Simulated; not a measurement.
# Formation energy of V_Mg in LiMgVO₄

A Mg vacancy (V_Mg) in LiMgVO₄ (Cmcm), in a supercell of 56 atoms. The total energies were computed with r²SCAN, at geometries from PBEsol. Formation energies are given with chemical potentials of the pure elements. For Mg this is the Mg-rich limit, where the defect costs the most; other conditions shift all charge states alike. The solid line is the lowest formation energy, dotted lines continue each charge state, and the slope is the charge.

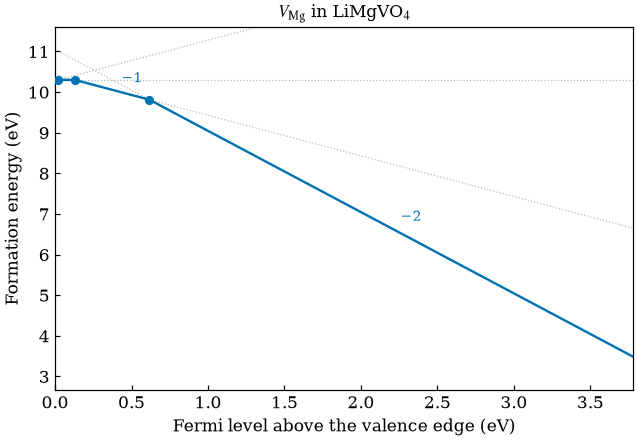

As the Fermi level rises through the gap, the lowest state goes +1 → 0 → −1 → −2. The transition levels are ε(+1/0) = 0.02 eV, ε(0/−1) = 0.13 eV and ε(−1/−2) = 0.62 eV, counted from the valence edge. ε(+1/0) and ε(0/−1) lie so close to a band edge that a cell of 56 atoms can't tell them from shallow levels. The range of 0 is narrower than the shift that the finite-size corrections give these levels, so it is uncertain.

Charge states from +1 to −2 were run. The corrections for finite cell size reach 1.41 eV. The gap is 3.78 eV in r²SCAN, as a rule still less than the measured one. The host's structure is taken as given; whether LiMgVO₄ has it at room conditions isn't tested.

Measured cost of this study's runs, whether or not they are used above, all on 4 threads of Arm Neoverse V1, shared host:

| run | level | formula | atoms | charge | k-mesh | cutoff | runs | wall time |
| --- | --- | --- | --- | --- | --- | --- | --- | --- |
| SCF | r2SCAN | Li8Mg7V8O32 | 55 | -2 | 1×1×1 | 500 eV | 1 | 25 s |
| SCF | r2SCAN, spin-polarised | Li8Mg7V8O32 | 55 | -1 | 1×1×1 | 500 eV | 1 | 78 s |
| SCF | r2SCAN | Li8Mg7V8O32 | 55 | 0 | 1×1×1 | 500 eV | 1 | 24 s |
| SCF | r2SCAN, spin-polarised | Li8Mg7V8O32 | 55 | 0 | 1×1×1 | 500 eV | 1 | 89 s |
| SCF | r2SCAN, spin-polarised | Li8Mg7V8O32 | 55 | +1 | 1×1×1 | 500 eV | 2 | 86 to 89 s each |
| SCF | r2SCAN | LiMgVO4 | 56 | 0 | 1×1×1 | 500 eV | 1 | 15 s |
| SCF and bands | r2SCAN | LiMgVO4 | 14 | 0 | 6×6×5 | 500 eV | 1 | 34 s |
| place-levels (post-processing) | r2SCAN | Li8Mg7V8O32 | 55 | 0 | – | – | 1 | 0.34 s |

Each time is that of one step. Some steps read the files of earlier runs, which need not all be listed here.
